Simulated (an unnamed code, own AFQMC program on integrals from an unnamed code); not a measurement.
# MoClO (doublet): AFQMC on the coupled-cluster ladder, def2-SVP

How near does AFQMC come to the top of the ladder for MoClO (doublet)?

The runs use the unnamed code, Gaussian basis, and an in-house AFQMC program on its integrals; all values are calculated; def2-SVP, frozen cores.

To be run: PBE (unrestricted); r2SCAN (unrestricted); PBE0 (unrestricted); B3LYP (unrestricted); CCSD(T) on UHF; wB97M-V (unrestricted); B2PLYP (unrestricted); CCSDT(Q) on UHF; CCSD(T) on UHF; CCSD(T) on UHF; PBE (unrestricted); r2SCAN (unrestricted); PBE0 (unrestricted); B3LYP (unrestricted); wB97M-V (unrestricted); B2PLYP (unrestricted); CCSD(T) on ROHF; CCSDT(Q) on ROHF; Phaseless AFQMC, CISD trial on ROHF.

3 further runs of the same task are left out: 3 that didn't finish.

## (1) The system

The geometry is a PBE0/def2-TZVP stationary point (not a proven minimum). No spin-orbit coupling is included. Elements past krypton take def2 core potentials.

3 atoms, charge 0, spin multiplicity 2.

Atoms are counted from 1 here; the program's logs count them from 0.

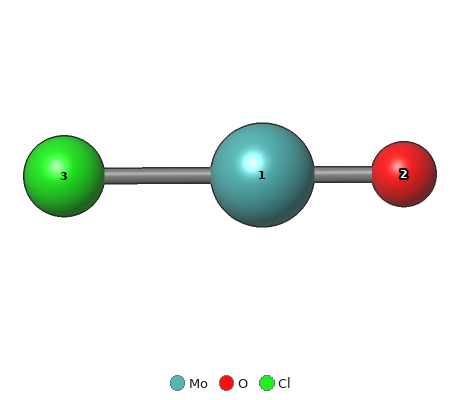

The geometry (molybdenum teal, oxygen red, chlorine green); atoms are numbered from 1 in the order of the file.

## (2) PBE (unrestricted)

in.yaml reads:

```yaml
crystal:
  periodic: [false, false, false]
  atoms:
    - {symbol: Mo, position_ang: [0.000000, 0.000000, -0.223933]}
    - {symbol: O, position_ang: [0.000000, 0.000000, -1.890133]}
    - {symbol: Cl, position_ang: [0.000000, 0.000000, 2.114067]}
basis:
  gaussian: {orbitals: def2-SVP}
magnetization: {spin_polarized: true, initial_magnetization: 1}
hamiltonian: {xc: {name: PBE}}
output: {orbitals: {seedname: orbitals}}
```

Command:

```sh
dft run in.yaml --threads 1 --pin off --events-out ev --progress --plain --max-ram 8192MiB --backend cpu
```

Standard output:

```text
Functional definition: PBE
  name "PBE"
  cite "Perdew, Burke & Ernzerhof, Phys. Rev. Lett. 77, 3865 (1996) doi:10.1103/PhysRevLett.77.3865"
  parent pbe
  parameter kappa = 0.804
  parameter beta = 0.06672455060314922
  exchange = pbe_x(kappa = kappa, mu = beta*pi^2/3)
  correlation = pbe_c(beta = beta)
641 factors; their error is unknown
mean field evaluation 1: about -16407.3210 eV, gradient 4.0e1 eV
mean field evaluation 2: about -16265.1926 eV, gradient 1.5e2 eV
mean field evaluation 4: about -16408.2420 eV, gradient 3.0e1 eV
mean field evaluation 8: about -16413.1038 eV, gradient 8.1e0 eV
mean field evaluation 16: about -16413.8365 eV, gradient 3.9e-2 eV
mean field evaluation 32: about -16413.2089 eV, gradient 4.2e0 eV
mean field evaluation 64: about -16412.9489 eV, gradient 7.9e-1 eV
mean field evaluation 96: about -16413.4225 eV, gradient 1.1e0 eV
mean field -16413.83652901 eV, -603.1973667431 hartree, gradient 2.3e-5 eV, S^2 1.603982; 10 other end points of the search recorded, 0 dependent functions left out
reference -16413.83657840 eV, -603.1973685581 hartree; 20, 19 occupied and 43, 44 virtual orbitals, 641 factors
Total energy: -16413.83657840 eV, -603.1973685581 hartree
```

Wall time 10 s (1 thread of AMD EPYC 7R13 (Zen 3), shared host); peak memory 0.73 GiB.

From the report: ⟨S²⟩ of the determinant 1.604 (pure doublet: 0.75). The determinant is far from a pure spin state, so its energy mixes those of several spin states (harmless only where they are near-degenerate, as at dissociation).

## (3) r2SCAN (unrestricted)

in.yaml, as its differences from that of step 2:

```diff
@@ -9,3 +9,2 @@
 magnetization: {spin_polarized: true, initial_magnetization: 1}
-hamiltonian: {xc: {name: PBE}}
-output: {orbitals: {seedname: orbitals}}
+hamiltonian: {xc: {name: r2SCAN}}
```

The command is unchanged.

Standard output:

```text
Functional definition: r2SCAN
  name "r2SCAN"
  cite "Furness, Kaplan, Ning, Perdew & Sun, J. Phys. Chem. Lett. 11, 8208 (2020) doi:10.1021/acs.jpclett.0c02405"
  cite "Furness, Kaplan, Ning, Perdew & Sun, J. Phys. Chem. Lett. 11, 9248 (2020) doi:10.1021/acs.jpclett.0c03077"
  parent r2scan
  parameter k0 = 0.174
  parameter k1 = 0.065
  parameter a1 = 4.9479
  exchange = r2scan_x(k0 = k0, k1 = k1, a1 = a1)
  correlation = r2scan_c
641 factors; their error is unknown
mean field evaluation 1: about -16413.4074 eV, gradient 3.8e1 eV
mean field evaluation 2: about -16285.1694 eV, gradient 1.5e2 eV
mean field evaluation 4: about -16415.5104 eV, gradient 2.4e1 eV
mean field evaluation 8: about -16418.9634 eV, gradient 1.5e0 eV
mean field evaluation 16: about -16419.4271 eV, gradient 3.8e-3 eV
mean field evaluation 32: about -16418.1864 eV, gradient 5.1e0 eV
mean field -16419.42711488 eV, -603.4028169842 hartree, gradient 1.6e-5 eV, S^2 1.661725; 4 other end points of the search recorded, 0 dependent functions left out
reference -16419.42714434 eV, -603.4028180670 hartree; 20, 19 occupied and 43, 44 virtual orbitals, 641 factors
Total energy: -16419.42714434 eV, -603.4028180670 hartree
```

It took 8 s on 1 thread of AMD EPYC 7R13 (Zen 3), shared host; peak memory 0.73 GiB.

From the report: ⟨S²⟩ of the determinant 1.662 (pure doublet: 0.75). The determinant is far from a pure spin state, so its energy mixes those of several spin states (harmless only where they are near-degenerate, as at dissociation).

## (4) PBE0 (unrestricted)

in.yaml, as its differences from that of step 3:

```diff
@@ -9,2 +9,3 @@
 magnetization: {spin_polarized: true, initial_magnetization: 1}
-hamiltonian: {xc: {name: r2SCAN}}
+hamiltonian: {xc: {name: PBE0}}
+output: {orbitals: {seedname: orbitals}}
```

Launched as before.

Standard output, cut to the lines that bear on the results:

```text
Functional definition: PBE0
  name "PBE0"
  cite "Adamo & Barone, J. Chem. Phys. 110, 6158 (1999) doi:10.1063/1.478522"
  cite "Perdew, Burke & Ernzerhof, Phys. Rev. Lett. 77, 3865 (1996) doi:10.1103/PhysRevLett.77.3865"
  parent pbe
[...]
615 factors; integrals over basis functions are off by at most 1.1e-3 eV
[...]
mean field -16413.40053641 eV, -603.1813443105 hartree, gradient 7.4e-6 eV, S^2 1.547475; 4 other end points of the search recorded, 0 dependent functions left out
reference -16413.40057391 eV, -603.1813456888 hartree; 20, 19 occupied and 43, 44 virtual orbitals, 615 factors
Total energy: -16413.40057391 eV, -603.1813456888 hartree
```

It took 3.8 s on 1 thread of AMD EPYC 7R13 (Zen 3), shared host; peak memory 0.73 GiB.

From the report: ⟨S²⟩ of the determinant 1.547 (pure doublet: 0.75). The determinant is far from a pure spin state, so its energy mixes those of several spin states (harmless only where they are near-degenerate, as at dissociation).

## (5) B3LYP (unrestricted)

in.yaml, as its differences from that of step 4:

```diff
@@ -9,3 +9,2 @@
 magnetization: {spin_polarized: true, initial_magnetization: 1}
-hamiltonian: {xc: {name: PBE0}}
-output: {orbitals: {seedname: orbitals}}
+hamiltonian: {xc: {name: B3LYP}}
```

Launched as before.

Standard output, cut to the lines that bear on the results:

```text
Functional definition: B3LYP
  name "B3LYP"
  cite "Stephens, Devlin, Chabalowski & Frisch, J. Phys. Chem. 98, 11623 (1994) doi:10.1021/j100096a001"
  cite "Becke, Phys. Rev. A 38, 3098 (1988) doi:10.1103/PhysRevA.38.3098"
  cite "Lee, Yang & Parr, Phys. Rev. B 37, 785 (1988) doi:10.1103/PhysRevB.37.785"
  cite "Vosko, Wilk & Nusair, Can. J. Phys. 58, 1200 (1980) doi:10.1139/p80-159"
[...]
615 factors; integrals over basis functions are off by at most 1.1e-3 eV
[...]
mean field -16421.06349720 eV, -603.4629529254 hartree, gradient 1.9e-5 eV, S^2 1.522955; 4 other end points of the search recorded, 0 dependent functions left out
reference -16421.06372714 eV, -603.4629613755 hartree; 20, 19 occupied and 43, 44 virtual orbitals, 615 factors
Total energy: -16421.06372714 eV, -603.4629613755 hartree
```

Run time: 4 s. Hardware: 1 thread of AMD EPYC 7R13 (Zen 3), shared host; peak memory 0.73 GiB.

From the report: ⟨S²⟩ of the determinant 1.523 (pure doublet: 0.75). The determinant is far from a pure spin state, so its energy mixes those of several spin states (harmless only where they are near-degenerate, as at dissociation).

## (6) CCSD(T) on UHF

in.yaml, as its differences from that of step 5:

```diff
@@ -9,2 +9,2 @@
 magnetization: {spin_polarized: true, initial_magnetization: 1}
-hamiltonian: {xc: {name: B3LYP}}
+correlation: {method: ccsd_t, electrons: outside_noble_gas, hamiltonian_folder: ham}
```

Command:

```sh
dft run in.yaml --threads 1 --pin off --events-out ev --progress --plain --max-ram 24576MiB --backend cuda --devices 0, --max-vram 18GiB
```

Standard output, cut to the lines that bear on the results:

```text
Functional definition: HF
  name "HF"
  cite "Fock, Z. Phys. 61, 126 (1930) doi:10.1007/BF01340294"
  parent pbe
[...]
615 factors; integrals over basis functions are off by at most 1.1e-3 eV
[...]
mean field -16373.06925435 eV, -601.6991970325 hartree, gradient 4.7e-6 eV, S^2 1.583395; 37 other end points of the search recorded, 0 dependent functions left out
determinant -16373.06925435 eV, -601.6991970325 hartree, with singles and doubles -16385.85953502 eV, -602.1692311773 hartree
determinant -16372.80461212 eV, -601.6894716097 hartree, with singles and doubles -16385.69653037 eV, -602.1632408672 hartree
determinant -16372.47845163 eV, -601.6774854329 hartree, with singles and doubles -16385.56381840 eV, -602.1583637920 hartree
determinant -16371.99494064 eV, -601.6597167320 hartree, with singles and doubles -16384.36018223 eV, -602.1141309787 hartree
[...]
determinant -16372.80461212 eV, -601.6894716097 hartree, with singles and doubles -16385.94226531 eV, -602.1722714594 hartree
determinant -16372.47845163 eV, -601.6774854329 hartree, with singles and doubles -16385.78878367 eV, -602.1666311134 hartree
determinant -16372.77828006 eV, -601.6885039246 hartree, with singles and doubles -16385.58723489 eV, -602.1592243322 hartree
10 core orbitals not correlated: weight in the atoms' cores, before any rotation towards them, 0.975 or more for the frozen orbitals, at most 0.019 for the correlated occupied ones
reference -16373.06925435 eV, -601.6991970325 hartree; 10, 9 occupied and 43, 44 virtual orbitals, 615 factors
second order -12.83674751 eV of doubles, -0.00000000 eV of singles
cycle   1  -12.91925065 eV  change    3.0e-6 eV  update   3.7e-6
perturbative correction -0.80102590 eV, -0.0294371589 hartree
WARN: the results are in doubt because among natural orbitals the method converges to other amplitudes
Total energy: -16386.78953090 eV, -602.2034078958 hartree
In doubt: among natural orbitals the method converges to other amplitudes
```

Run time: 37 s. Hardware: 1 × NVIDIA H100 80GB HBM3 with 1 thread of AMD EPYC 7R13 (Zen 3), shared host; peak host memory 0.79 GiB.

From the report: ⟨S²⟩ of the determinant 1.583 (pure doublet: 0.75); correlation -13.7203 eV; T1 0.044; largest double amplitude 0.24. The determinant is far from a pure spin state, so its energy mixes those of several spin states (harmless only where they are near-degenerate, as at dissociation). The program marks this result as in doubt; its last lines say why.

This run also writes the integrals to the folder ham.

## (7) wB97M-V (unrestricted)

in.yaml, as its differences from that of step 6:

```diff
@@ -9,2 +9,3 @@
 magnetization: {spin_polarized: true, initial_magnetization: 1}
-correlation: {method: ccsd_t, electrons: outside_noble_gas, hamiltonian_folder: ham}
+hamiltonian: {xc: {name: wB97M-V}}
+output: {orbitals: {seedname: orbitals}}
```

Command:

```sh
dft run in.yaml --threads 1 --pin off --events-out ev --progress --plain --max-ram 8192MiB --backend cpu
```

Standard output, cut to the lines that bear on the results:

```text
Functional definition: wB97M-V
  name "wB97M-V"
  cite "Mardirossian & Head-Gordon, J. Chem. Phys. 144, 214110 (2016) doi:10.1063/1.4952647"
  cite "Becke, J. Chem. Phys. 107, 8554 (1997) doi:10.1063/1.475007"
  cite "Vydrov & Van Voorhis, J. Chem. Phys. 133, 244103 (2010) doi:10.1063/1.3521275"
  # Of w^i u^j: cxij and so on, Table III.
[...]
  gx(w, u) = 1 - cx + cx01*u + cx10*w
  gss(w, u) = css00 + css04*u^4 + css10*w + css20*w^2 + css43*w^4*u^3
  gos(w, u) = cos00 + cos10*w + (cos20 + cos21*u)*w^2 + (cos60 + cos61*u)*w^6
[...]
      + integral(e_c_pw_mod_opposite_spin*gos(b97_w_opposite, b97_u_opposite)) + vv10(b, c)
615 factors; integrals over basis functions are off by at most 1.1e-3 eV
134 factors; integrals over basis functions are off by at most 5.0e-5 eV
[...]
mean field -16416.33637296 eV, -603.2892343139 hartree, gradient 2.0e-5 eV, S^2 1.309387; 10 other end points of the search recorded, 0 dependent functions left out
reference -16416.33642923 eV, -603.2892363817 hartree; 20, 19 occupied and 43, 44 virtual orbitals, 615 factors
Total energy: -16416.33642923 eV, -603.2892363817 hartree
```

It took 40 s on 1 thread of AMD EPYC 7R13 (Zen 3), shared host; peak memory 0.73 GiB.

From the report: ⟨S²⟩ of the determinant 1.309 (pure doublet: 0.75). The determinant is far from a pure spin state, so its energy mixes those of several spin states (harmless only where they are near-degenerate, as at dissociation).

## (8) B2PLYP (unrestricted)

in.yaml, as its differences from that of step 7:

```diff
@@ -9,3 +9,3 @@
 magnetization: {spin_polarized: true, initial_magnetization: 1}
-hamiltonian: {xc: {name: wB97M-V}}
-output: {orbitals: {seedname: orbitals}}
+hamiltonian: {xc: {name: B2PLYP}}
+correlation: {electrons: outside_noble_gas}
```

Same command.

Standard output, cut to the lines that bear on the results:

```text
Functional definition: B2PLYP
  name "B2PLYP"
  cite "Grimme, J. Chem. Phys. 124, 034108 (2006) doi:10.1063/1.2148954"
  cite "Becke, Phys. Rev. A 38, 3098 (1988) doi:10.1103/PhysRevA.38.3098"
  cite "Lee, Yang & Parr, Phys. Rev. B 37, 785 (1988) doi:10.1103/PhysRevB.37.785"
[...]
615 factors; integrals over basis functions are off by at most 1.1e-3 eV
[...]
mean field -16404.80699727 eV, -602.8655375721 hartree, gradient 2.3e-6 eV, S^2 1.497260; 11 other end points of the search recorded, 0 dependent functions left out
10 core orbitals not correlated: weight in the atoms' cores, before any rotation towards them, 0.982 or more for the frozen orbitals, at most 0.013 for the correlated occupied ones
reference -16404.80714109 eV, -602.8655428573 hartree; 10, 9 occupied and 43, 44 virtual orbitals, 615 factors
second order -17.15106555 eV of doubles, -0.00000000 eV of singles
Total energy: -16409.43792879 eV, -603.0357211664 hartree
```

Run time: 17 s. Hardware: 1 thread of AMD EPYC 7R13 (Zen 3), shared host; peak memory 0.73 GiB.

From the report: ⟨S²⟩ of the determinant 1.497 (pure doublet: 0.75). The determinant is far from a pure spin state, so its energy mixes those of several spin states (harmless only where they are near-degenerate, as at dissociation).

## (9) CCSDT(Q) on UHF

in.yaml, as its differences from that of step 8:

```diff
@@ -9,3 +9,2 @@
 magnetization: {spin_polarized: true, initial_magnetization: 1}
-hamiltonian: {xc: {name: B2PLYP}}
-correlation: {electrons: outside_noble_gas}
+correlation: {method: ccsdt_q, electrons: outside_noble_gas}
```

Command:

```sh
dft run in.yaml --threads 1 --pin off --events-out ev --progress --plain --max-ram 24576MiB --backend cuda --devices 0, --max-vram 18GiB
```

Standard output, cut to the lines that bear on the results:

```text
Functional definition: HF
  name "HF"
  cite "Fock, Z. Phys. 61, 126 (1930) doi:10.1007/BF01340294"
  parent pbe
[...]
1074 factors; integrals over basis functions are off by at most 1.4e-7 eV
[...]
mean field -16373.06947237 eV, -601.6992050444 hartree, gradient 3.2e-6 eV, S^2 1.583369; 38 other end points of the search recorded, 0 dependent functions left out
determinant -16373.06947237 eV, -601.6992050444 hartree, with singles and doubles -16385.85975497 eV, -602.1692392606 hartree
determinant -16372.80480038 eV, -601.6894785281 hartree, with singles and doubles -16385.69672750 eV, -602.1632481113 hartree
determinant -16372.47864088 eV, -601.6774923876 hartree, with singles and doubles -16385.56401034 eV, -602.1583708458 hartree
determinant -16371.99516146 eV, -601.6597248466 hartree, with singles and doubles -16384.36041373 eV, -602.1141394861 hartree
[...]
determinant -16372.47864088 eV, -601.6774923876 hartree, with singles and doubles -16385.78897661 eV, -602.1666382039 hartree
determinant -16372.77852553 eV, -601.6885129454 hartree, with singles and doubles -16385.58749071 eV, -602.1592337333 hartree
10 core orbitals not correlated: weight in the atoms' cores, before any rotation towards them, 0.975 or more for the frozen orbitals, at most 0.019 for the correlated occupied ones
reference -16373.06947237 eV, -601.6992050444 hartree; 10, 9 occupied and 43, 44 virtual orbitals, 1074 factors
second order -12.83677219 eV of doubles, -0.00000000 eV of singles
cycle   1  -11.72450339 eV  change     1.1e0 eV  update   2.4e-1
[...]
cycle   9  -13.92705158 eV  change    5.6e-7 eV  update   1.3e-7
perturbative correction -0.28014076 eV, -0.0102949830 hartree
WARN: the results are in doubt because among natural orbitals the method converges to other amplitudes
Total energy: -16387.27666471 eV, -602.2213097330 hartree
In doubt: among natural orbitals the method converges to other amplitudes
```

Run time: 78 s. Hardware: 1 × NVIDIA H100 80GB HBM3 with 1 thread of AMD EPYC 7R13 (Zen 3), shared host; peak host memory 1.2 GiB.

From the report: ⟨S²⟩ of the determinant 1.583 (pure doublet: 0.75); correlation -14.2072 eV; T1 0.091; largest double amplitude 0.61. The determinant is far from a pure spin state, so its energy mixes those of several spin states (harmless only where they are near-degenerate, as at dissociation). The program marks this result as in doubt; its last lines say why.

## (10) CCSD(T) on UHF

in.yaml, as its differences from that of step 9:

```diff
@@ -7,4 +7,4 @@
 basis:
-  gaussian: {orbitals: def2-SVP}
+  gaussian: {orbitals: def2-TZVPP}
 magnetization: {spin_polarized: true, initial_magnetization: 1}
-correlation: {method: ccsdt_q, electrons: outside_noble_gas}
+correlation: {method: ccsd_t, electrons: outside_noble_gas}
```

Same command.

Standard output, cut to the lines that bear on the results:

```text
Functional definition: HF
  name "HF"
  cite "Fock, Z. Phys. 61, 126 (1930) doi:10.1007/BF01340294"
  parent pbe
[...]
840 factors; integrals over basis functions are off by at most 8.4e-4 eV
[...]
mean field -16380.73073178 eV, -601.9807511349 hartree, gradient 2.5e-6 eV, S^2 1.585815; 39 other end points of the search recorded, 0 dependent functions left out
determinant -16380.73073178 eV, -601.9807511349 hartree, with singles and doubles -16397.32702599 eV, -602.5906536978 hartree
determinant -16380.49314041 eV, -601.9720198132 hartree, with singles and doubles -16397.14032001 eV, -602.5837923795 hartree
determinant -16380.10188280 eV, -601.9576413612 hartree, with singles and doubles -16396.95650952 eV, -602.5770374687 hartree
determinant -16379.66280570 eV, -601.9415055754 hartree, with singles and doubles -16395.91965137 eV, -602.5389336345 hartree
[...]
determinant -16380.49314041 eV, -601.9720198132 hartree, with singles and doubles -16397.19352399 eV, -602.5857475898 hartree
determinant -16380.10188280 eV, -601.9576413612 hartree, with singles and doubles -16397.00418252 eV, -602.5787894189 hartree
determinant -16380.42095465 eV, -601.9693670355 hartree, with singles and doubles -16397.13057731 eV, -602.5834343420 hartree
10 core orbitals not correlated: weight in the atoms' cores, before any rotation towards them, 0.974 or more for the frozen orbitals, at most 0.020 for the correlated occupied ones
reference -16380.73073178 eV, -601.9807511349 hartree; 10, 9 occupied and 109, 110 virtual orbitals, 840 factors
second order -16.66210379 eV of doubles, -0.00000000 eV of singles
cycle   1  -16.57979295 eV  change   -6.1e-6 eV  update   4.1e-6
perturbative correction -1.10497637 eV, -0.0406071325 hartree
WARN: the results are in doubt because among natural orbitals the method converges to other amplitudes
Total energy: -16398.41550110 eV, -602.6306544202 hartree
In doubt: among natural orbitals the method converges to other amplitudes
```

It took 78 s on 1 × NVIDIA H100 80GB HBM3 with 1 thread of AMD EPYC 7R13 (Zen 3), shared host; peak host memory 0.96 GiB.

From the report: ⟨S²⟩ of the determinant 1.586 (pure doublet: 0.75); correlation -17.6848 eV; T1 0.035; largest double amplitude 0.15. The determinant is far from a pure spin state, so its energy mixes those of several spin states (harmless only where they are near-degenerate, as at dissociation). The program marks this result as in doubt; its last lines say why.

(Part 1 of 2 ends here.)
